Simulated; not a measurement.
Single-point calculation, with input and output: Cs

System: Cs (P2₁/m, 2 atoms in the cell).
Method: DFT, LDA, plane waves, PAW, no spin polarisation.

The structure derives from a Materials Project entry. Figures and captions count atoms from 1; the log counts them from 0 in places.

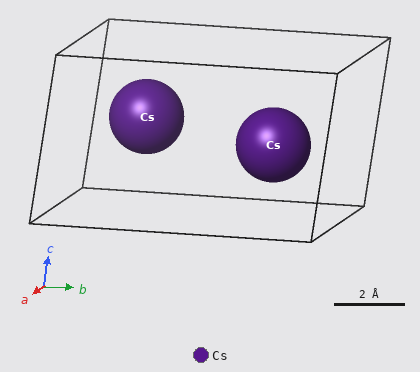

Fig. 1: The input geometry (spheres-only view of the cell of the calculation, set on other vectors, seen slightly off an axis).

Input file:
```yaml
crystal:
  lattice:
    - [5.1206602707, 0.0, 0.0]
    - [-2.5603301354, 4.4346218786, 0.0]
    - [0.0, 0.0, 8.4871234797]
  atoms:
    - { symbol: Cs, position: [0.1485114331, 0.5313676454, 0.25] }
    - { symbol: Cs, position: [0.8514885669, 0.4686323546, 0.75] }
  symmetry: { detect: false }
kpoints:
  mp_grid: { grid: [12, 12, 6] }
hamiltonian:
  xc: lda
  pseudopotentials: { kind: paw }
scf:
  occupations: { method: tetrahedron }
output:
  forces: true
  eigenvalues: true
  stress: true
```

Run on 1 thread of Arm Neoverse N1, 98 GiB of memory available, shared host.

Run as:
```bash
dft run input.yaml --threads 1 --pin off --max-ram 2048MiB --backend cpu --events-out ev --progress --plain --runs-dir out
```

The program's output:
```
Warning: output.forces, output.stress, relax.cell or npt_langevin: where a Kohn–Sham band that disperses or a degenerate level is filled in part under the method tetrahedron, the forces or the stress that this run publishes need not agree with its energy (scf.occupations.method in the input reference, under Limitations); prefer a smearing scheme for the forces or the stress
Engine: dft, aarch64-unknown-linux-gnu
Pseudopotentials: kind: paw
Pseudopotential: Cs, paw, valence charge 9, recommended cutoff 420 eV (normal), Cs.paw
Functional definition: SPW92
  exchange = slater_x
  correlation = pw_c
Crystal: 2 atoms, lattice volume = 192.727 Å³
Basis set: ecut = 420 eV, 3803 PW (Γ)
Bands: 13, of which v1, the nominal top of the filled ones, is band 9 counted from 1 (8 counted from 0)
Symmetry: 1 space group operations
k-points: 436 of 864 (time reversal used)
Non-local potential: Cs, projectors of the file, l = 0: 3, l = 1: 2, l = 2: 2, l = 3: 2
PAW form: soft (Blöchl's): semilocal exchange-correlation on the pseudo side does not see the compensation charge
PAW frozen core: Cs, regenerated for the run's functional, and the local potential with it (the file was generated under x = pbe(κ = 0.804, μ = 0.2195149727645171), c = pbe(β = 0.06672455060314922))
PAW one-centre angular grid: Cs, 194 points (default); XC on 64 Gauss nodes
Initial density: superposition of atomic densities (neutral atoms: chi_scale 0, normalization atom), corrected by the library's trained network
Initial wavefunctions: pseudopotential atomic-orbital guess
Functional: x = slater, c = lda
SCF iter   1: F=—  HF=-11009.657071 eV  |F-HF|=—  |Δ(HF+E_count)|=         —  Δρ=2.25e-3  dr2=6.83e-3  ethr=1.77e-3  ⟨swp⟩=7.2  Hψ=40318  notcnv=0
preconditioner: auto → Kerker (q_TF=auto, 1.838 Å⁻¹)  [metal: no gap  n_scr=22 (ndim 8)  ℏωp=3.8 eV  f_vac=0.000]
SCF iter   2: F=—  HF=-11009.655166 eV  |F-HF|=—  |Δ(HF+E_count)|=   1.91e-3  Δρ=1.22e-3  dr2=2.14e-3  ethr=3.79e-5  ⟨swp⟩=2.2  Hψ=14727  notcnv=0  defer=8
SCF iter   3: F=—  HF=-11009.655243 eV  |F-HF|=—  |Δ(HF+E_count)|=   7.75e-5  Δρ=2.11e-4  dr2=1.74e-4  ethr=1.19e-5  ⟨swp⟩=2.7  Hψ=10819  notcnv=0  defer=13
SCF iter   4: F=—  HF=-11009.655328 eV  |F-HF|=—  |Δ(HF+E_count)|=   8.46e-5  Δρ=7.31e-5  dr2=3.01e-5  ethr=9.68e-7  ⟨swp⟩=2.0  Hψ=7736  notcnv=0  defer=13
SCF iter   5: F=—  HF=-11009.655310 eV  |F-HF|=—  |Δ(HF+E_count)|=   1.84e-5  Δρ=2.63e-5  dr2=3.45e-6  ethr=1.67e-7  ⟨swp⟩=2.0  Hψ=7837  notcnv=0  defer=13
SCF iter   6: F=—  HF=-11009.655309 eV  |F-HF|=—  |Δ(HF+E_count)|=   7.83e-7  Δρ=5.56e-6  dr2=1.14e-7  ethr=1.92e-8  ⟨swp⟩=2.7  Hψ=11063  notcnv=0  defer=14
SCF iter   7: F=-11009.655309 eV  HF=-11009.655309 eV  |F-HF|=2.52e-9  |Δ(HF+E_count)|=   1.07e-7  Δρ=1.60e-6  dr2=1.02e-8  ethr=5.56e-10  ⟨swp⟩=4.1  Hψ=19453  notcnv=0
SCF 1 converged in 7 iterations: F = -11009.655309 eV  dr2 = 1.02e-8
  greatest PAW one-centre occupation: 0.934 electrons in one spin orbital (limit 2), on the Cs atom at site 0 (counted from 0), in its partial waves of l = 0
SCF converged after 7 iterations
Stability not checked: this state was not tested for a lower state beside it, because cold or Methfessel-Paxton smearing, or corrected tetrahedra, fill the levels in a way that the test cannot read (fill_not_monotonic; see scf.lower_state_search)
Free energy (F): -11009.655309 eV
Harris-Foulkes:  -11009.655309 eV  (|F-HF|=2.52e-9)
Internal energy: -11009.655179 eV  (E = F + TS)
E sigma→0 (E₀):  -11009.655309 eV
Entropy (-TS):   -0.000130 eV (-0.065 meV/atom)
Fermi energy:    2.817549 eV
--- Per-component energies (eV) ---
  E_band       = -173.249748
  E_kinetic    = 282.544755
  E_local      = -734.080484  (includes V_loc(G=0)·N_el)
  E_nonlocal   = 65.584988
  E_hartree    = 254.534010
  E_xc         = -342.885081
  E_vxc        = -249.656871  (∫ρ·V_xc dr)
  E_paw        = -9806.047945  (= ΣΔE_a)
  E_vpaw       = -46.710196  (= ΣTr[D̂ρ^β])
  E_aug_tail   = -0.000002  (compensation charges beyond the density's cutoff)
  E_ewald      = -729.846531
  E_core_change = 0.541113  (= ΣΔE_core)
  E_smearing   = -0.000130  (= −TS)
  E_closure    = 0.000000  (closes the sum)
  Σ components = -11009.655309   (vs F -11009.655309, Δ=0.00e0)
--- Forces (eV/Å), atoms counted from 1 ---
  atom   1  Cs     0.08518904     0.01865237    -0.00000001
  atom   2  Cs    -0.08518904    -0.01865236    -0.00000000
  max |Σ_I F_I| component: 1.06e-8 eV/Å
--- Stress (GPa, compression-positive) ---
        0.025380       0.033643       0.000000
        0.033643      -0.178847       0.000000
        0.000000       0.000000       0.329901
  P = ⅓ Tr σ = 0.0588 GPa (0.588 kbar)
--- Band table (eV; the first three rows and the last of 436) ---
  k-point 0: bands = ["-21.0637", "-21.0338", "-8.0567", "-7.7026", "-7.6964", "-7.6833", "-7.6606", "-7.6144", "0.9480", "2.7515", "3.7853", "4.5774", "5.2781"]
  k-point 1: bands = ["-21.0617", "-21.0359", "-8.0314", "-7.7102", "-7.6998", "-7.6816", "-7.6634", "-7.6313", "1.0356", "2.5248", "3.9724", "4.5632", "5.2394"]
  k-point 2: bands = ["-21.0563", "-21.0413", "-7.9614", "-7.7680", "-7.6921", "-7.6767", "-7.6712", "-7.6558", "1.2839", "2.0939", "4.2491", "4.5090", "5.2335"]
  k-point 435: bands = ["-21.0389", "-21.0389", "-7.9312", "-7.9312", "-7.7909", "-7.7909", "-7.7049", "-7.7049", "2.9574", "2.9574", "3.6910", "3.6910", "4.5841"]
```

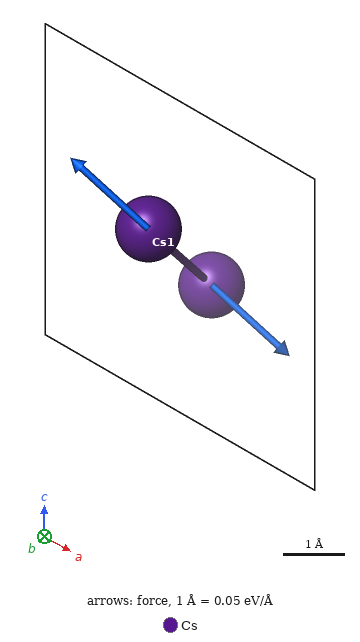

Fig. 2: Forces on the atoms as blue arrows (ball-and-stick view of the cell of the calculation, set on other vectors, along the b axis; atoms are numbered from 1 in the order of the input). The largest act on Cs1, Cs2 (0.09 eV/Å). The geometry is not a stationary point of this energy.

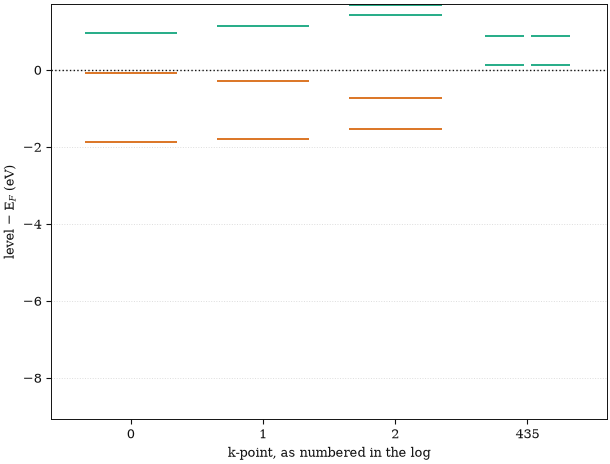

Fig. 3: Kohn–Sham levels near the Fermi level (dotted) at the few k-points that the log prints; levels within 0.02 eV of each other stand side by side. The system is metallic on the full mesh.

Key numbers:

```tsv
quantity	value
outcome	converged
space group (tolerance 0.01 Å)	P2₁/m (11)
electrons treated	18
free energy	−11009.6553 eV
Fermi energy	2.818 eV
gap on the k-point mesh	none (metallic)
pressure	0.06 GPa
largest force (length of the vector)	0.087 eV/Å
wall time	2.3 min
peak memory	1.2 GiB
```

Settings chosen away from the usual ones: scf.occupations.width removed; scf.occupations.method set to tetrahedron (from gaussian); crystal.symmetry set to {"detect": false}; basis.ecutwfc removed. The program warns: forces and stress from tetrahedron occupations may miss the slope of the energy.
